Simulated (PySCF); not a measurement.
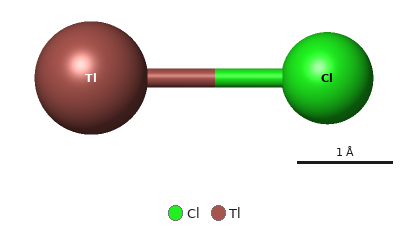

*The structure (ball-and-stick view, seen on its broad side). Sticks mark near contacts.*

# Run report: TlCl, single-point calculation

The run: single-point calculation of TlCl, multiplicity 3, SMILES [Cl][Tl]. Method and program: B2PLYP/def2-TZVPP, UKS, core potentials def2-svp (PySCF 2.14.0).

The geometry is that of the parent species in another charge or spin state.

Input (job.py):
```python
from pyscf import gto, dft, mp

molecule = gto.Mole()
molecule.atom = [
    ('Cl', (0.000000, 0.000000, 0.000000)),
    ('Tl', (0.000000, 0.000000, 2.484826)),
]
molecule.basis = 'def2-tzvpp'
molecule.max_memory = 1860
molecule.charge = 0
molecule.spin = 2
molecule.verbose = 4
molecule.ecp = {'Tl': 'def2-svp'}
molecule.build()

mf = dft.UKS(molecule)
mf.xc = '0.53*HF + 0.47*B88, 0.73*LYP'
mf.conv_tol = 1e-10
mf.grids.level = 5
mf.kernel()
if not mf.converged:
    mf = mf.newton().run(mf.mo_coeff, mf.mo_occ)

pt = mp.MP2(mf, frozen=9).run()
e_tot = mf.e_tot + 0.27 * pt.e_corr
print('PT2 part  %.8f' % (0.27 * pt.e_corr))
print('E(%s) = %.9f' % ('B2PLYP', e_tot))
```

Run on 1 thread of Arm Neoverse V1, 24 GiB of memory available, shared host.

Command:
```bash
OMP_NUM_THREADS=1 python job.py
```

Log:
```
PySCF version 2.14.0

[INPUT] num. atoms = 2
[INPUT] num. electrons = 38
[INPUT] charge = 0
[INPUT] spin (= nelec alpha-beta = 2S) = 2
[INPUT] symmetry False subgroup None
[INPUT] Mole.unit = angstrom
[INPUT] Symbol           X                Y                Z      unit          X                Y                Z       unit  Magmom
[INPUT]  1 Cl     0.000000000000   0.000000000000   0.000000000000 AA    0.000000000000   0.000000000000   0.000000000000 Bohr   0.0
[INPUT]  2 Tl     0.000000000000   0.000000000000   2.484826000000 AA    0.000000000000   0.000000000000   4.695640607199 Bohr   0.0

nuclear repulsion = 76.0279650560804
number of shells = 30
number of NR pGTOs = 154
number of NR cGTOs = 92
basis = def2-tzvpp
ecp = {'Tl': 'def2-svp'}

******** <class 'pyscf.dft.uks.UKS'> ********
method = UKS
initial guess = minao
damping factor = 0
level_shift factor = 0
DIIS = <class 'pyscf.scf.diis.CDIIS'>
diis_start_cycle = 1
diis_space = 8
diis_damp = 0
SCF conv_tol = 1e-10
SCF conv_tol_grad = None
SCF max_cycles = 50
direct_scf = True
direct_scf_tol = 1e-13
number electrons alpha = 20  beta = 18
XC library pyscf.dft.libxc version 7.0.0
    S. Lehtola, C. Steigemann, M. J.T. Oliveira, and M. A.L. Marques.,  SoftwareX 7, 1–5 (2018)
XC functionals = 0.53*HF + 0.47*B88, 0.73*LYP
    A. D. Becke.,  Phys. Rev. A 38, 3098 (1988)
    C. Lee, W. Yang, and R. G. Parr.,  Phys. Rev. B 37, 785 (1988)
    B. Miehlich, A. Savin, H. Stoll, and H. Preuss.,  Chem. Phys. Lett. 157, 200 (1989)
radial grids:
    Treutler-Ahlrichs [JCP 102, 346 (1995); DOI:10.1063/1.469408] (M4) radial grids

becke partition: Becke, JCP 88, 2547 (1988); DOI:10.1063/1.454033
pruning grids: <function nwchem_prune>
grids dens level: 5
symmetrized grids: False
atomic radii adjust function: <function treutler_atomic_radii_adjust>
small_rho_cutoff = 0
Set gradient conv threshold to 1e-05
tot grids = 91416
init E= -601.770571986617

WARN: alpha nocc = 20  HOMO -0.407837882316408 >= LUMO -0.407837882316393

WARN: beta  nocc = 18  HOMO -0.637665678114187 >= LUMO -0.637665678113974

WARN: HOMO -0.407837882316408 >= LUMO -0.637665678113974

cycle= 1 E= -631.592986326633  delta_E= -29.8  |g|= 1.05  |ddm|= 6.61
  alpha nocc = 20  HOMO = -0.0262316857744236  LUMO = 0.0519151345376109
  beta  nocc = 18  HOMO = -0.246169542350814  LUMO = -0.14526635956

WARN: HOMO -0.0262316857744236 >= LUMO -0.14526635956

cycle= 2 E= -631.486855430398  delta_E= 0.106  |g|= 1.18  |ddm|= 3.43
  alpha nocc = 20  HOMO = -0.146464366172377  LUMO = 0.00280315171391573
  beta  nocc = 18  HOMO = -0.254532760722379  LUMO = -0.228924524869139

WARN: HOMO -0.146464366172377 >= LUMO -0.228924524869139

cycle= 3 E= -632.052634980434  delta_E= -0.566  |g|= 0.266  |ddm|= 1.96
  alpha nocc = 20  HOMO = -0.139743630522619  LUMO = 0.00632811985004086
  beta  nocc = 18  HOMO = -0.298785611340417  LUMO = -0.274481997113335

WARN: HOMO -0.139743630522619 >= LUMO -0.274481997113335

cycle= 4 E= -632.091980521937  delta_E= -0.0393  |g|= 0.095  |ddm|= 0.347
  alpha nocc = 20  HOMO = -0.134353806505798  LUMO = 0.00870333934291957
  beta  nocc = 18  HOMO = -0.318696803415064  LUMO = -0.22915062206106

WARN: HOMO -0.134353806505798 >= LUMO -0.22915062206106

cycle= 5 E= -632.09527058297  delta_E= -0.00329  |g|= 0.0242  |ddm|= 0.109
  alpha nocc = 20  HOMO = -0.135551622057275  LUMO = 0.00707476080535323
  beta  nocc = 18  HOMO = -0.323893562763613  LUMO = -0.214441611558864

WARN: HOMO -0.135551622057275 >= LUMO -0.214441611558864

cycle= 6 E= -632.095600692866  delta_E= -0.00033  |g|= 0.0093  |ddm|= 0.0394
  alpha nocc = 20  HOMO = -0.13604459310382  LUMO = 0.00629508482801038
  beta  nocc = 18  HOMO = -0.32653757918748  LUMO = -0.211824680520136

WARN: HOMO -0.13604459310382 >= LUMO -0.211824680520136

cycle= 7 E= -632.095737407575  delta_E= -0.000137  |g|= 0.00364  |ddm|= 0.0227
  alpha nocc = 20  HOMO = -0.136157286672788  LUMO = 0.00618268648300672
  beta  nocc = 18  HOMO = -0.326893796127815  LUMO = -0.211943254683955

WARN: HOMO -0.136157286672788 >= LUMO -0.211943254683955

cycle= 8 E= -632.095853228862  delta_E= -0.000116  |g|= 0.0033  |ddm|= 0.0209
  alpha nocc = 20  HOMO = -0.136277172739815  LUMO = 0.00621016557115792
  beta  nocc = 18  HOMO = -0.326987643223726  LUMO = -0.211782437740968

WARN: HOMO -0.136277172739815 >= LUMO -0.211782437740968

cycle= 9 E= -632.095999786723  delta_E= -0.000147  |g|= 0.00318  |ddm|= 0.0269
  alpha nocc = 20  HOMO = -0.140067022249902  LUMO = 0.00690872366976092
  beta  nocc = 18  HOMO = -0.327260555910509  LUMO = -0.209511823517448

WARN: HOMO -0.140067022249902 >= LUMO -0.209511823517448

cycle= 10 E= -632.09674945815  delta_E= -0.00075  |g|= 0.00272  |ddm|= 0.167
  alpha nocc = 20  HOMO = -0.139178639246593  LUMO = 0.00692705310017962
  beta  nocc = 18  HOMO = -0.326984457708175  LUMO = -0.209751034979556

WARN: HOMO -0.139178639246593 >= LUMO -0.209751034979556

cycle= 11 E= -632.096840558476  delta_E= -9.11e-05  |g|= 0.00227  |ddm|= 0.0274
  alpha nocc = 20  HOMO = -0.141155379808282  LUMO = 0.00739793787615851
  beta  nocc = 18  HOMO = -0.326896699045427  LUMO = -0.208378330913277

WARN: HOMO -0.141155379808282 >= LUMO -0.208378330913277

cycle= 12 E= -632.097114319175  delta_E= -0.000274  |g|= 0.00238  |ddm|= 0.141
  alpha nocc = 20  HOMO = -0.136417445841219  LUMO = 0.00654987949637714
  beta  nocc = 18  HOMO = -0.326844397777824  LUMO = -0.210816281957846

WARN: HOMO -0.136417445841219 >= LUMO -0.210816281957846

cycle= 13 E= -632.097096121415  delta_E= 1.82e-05  |g|= 0.000833  |ddm|= 0.0266
  alpha nocc = 20  HOMO = -0.141015309538294  LUMO = 0.00728981051832445
  beta  nocc = 18  HOMO = -0.326982544633981  LUMO = -0.208393942640314

WARN: HOMO -0.141015309538294 >= LUMO -0.208393942640314

cycle= 14 E= -632.097132279586  delta_E= -3.62e-05  |g|= 0.0021  |ddm|= 0.0772
  alpha nocc = 20  HOMO = -0.139267923673277  LUMO = 0.00696913155699438
  beta  nocc = 18  HOMO = -0.326980071933703  LUMO = -0.209347314821909

WARN: HOMO -0.139267923673277 >= LUMO -0.209347314821909

cycle= 15 E= -632.097136578507  delta_E= -4.3e-06  |g|= 0.00107  |ddm|= 0.00689
  alpha nocc = 20  HOMO = -0.137925673613075  LUMO = 0.00672835554569922
  beta  nocc = 18  HOMO = -0.326971632778823  LUMO = -0.210063062428862

WARN: HOMO -0.137925673613075 >= LUMO -0.210063062428862

cycle= 16 E= -632.097137835101  delta_E= -1.26e-06  |g|= 0.000291  |ddm|= 0.00318
  alpha nocc = 20  HOMO = -0.137403417339336  LUMO = 0.00663548323557004
  beta  nocc = 18  HOMO = -0.326968240335372  LUMO = -0.210335084931718

WARN: HOMO -0.137403417339336 >= LUMO -0.210335084931718

cycle= 17 E= -632.097137942872  delta_E= -1.08e-07  |g|= 1.73e-05  |ddm|= 0.00194
  alpha nocc = 20  HOMO = -0.137429949790194  LUMO = 0.00664035067400375
  beta  nocc = 18  HOMO = -0.326968129601064  LUMO = -0.210320129253406

WARN: HOMO -0.137429949790194 >= LUMO -0.210320129253406

cycle= 18 E= -632.097137943965  delta_E= -1.09e-09  |g|= 5.88e-06  |ddm|= 0.000288
  alpha nocc = 20  HOMO = -0.137426204849933  LUMO = 0.00664009050800948
  beta  nocc = 18  HOMO = -0.326967725156554  LUMO = -0.210321310900429

WARN: HOMO -0.137426204849933 >= LUMO -0.210321310900429

cycle= 19 E= -632.097137944001  delta_E= -3.64e-11  |g|= 2.54e-06  |ddm|= 2.52e-05
  alpha nocc = 20  HOMO = -0.137422752246873  LUMO = 0.00663966279881534
  beta  nocc = 18  HOMO = -0.326967447990886  LUMO = -0.210322898832555
```

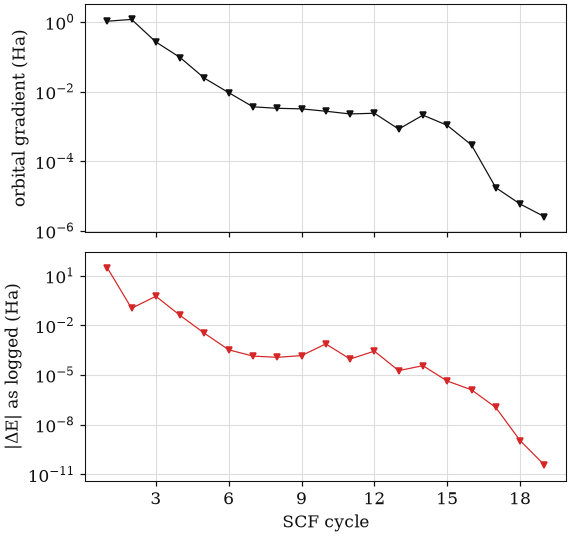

*Convergence of the self-consistent field: orbital gradient and size of the energy change against the SCF cycle.*

The residual comes down, with one marked jump up, by a factor of about 2.5, at step 14.

```
WARN: HOMO -0.137422752246873 >= LUMO -0.210322898832555

Extra cycle  E= -632.097137944009  delta_E= -7.96e-12  |g|= 1.03e-06  |ddm|= 6.76e-06
converged SCF energy = -632.097137944009  <S^2> = 2.0094641  2S+1 = 3.0063028

******** <class 'pyscf.mp.ump2.UMP2'> ********
nocc = (np.int64(11), np.int64(9)), nmo = (83, 83)
frozen orbitals 9
E(UMP2) = -632.716322416264  E_corr = -0.619184472254664
E(SCS-UMP2) = -632.668100153316  E_corr = -0.57096220930623
E_corr(same-spin) = -0.198529796999269
E_corr(oppo-spin) = -0.420654675255395
PT2 part  -0.16717981
E(B2PLYP) = -632.264317752
```

Summary:

```json
{"quantity": "outcome", "value": "converged"}
{"quantity": "total energy", "value": "−632.264318 hartree"}
{"quantity": "SCF energy", "value": "−632.097138 hartree"}
{"quantity": "basis functions", "value": "92"}
{"quantity": "⟨S²⟩", "value": "2.009"}
{"quantity": "dipole moment", "value": "2.30 D"}
{"quantity": "wall time", "value": "24 s"}
{"quantity": "peak memory", "value": "0.44 GiB"}
```

Further notes kept with the run: logged alpha LUMO and gap are faulty.
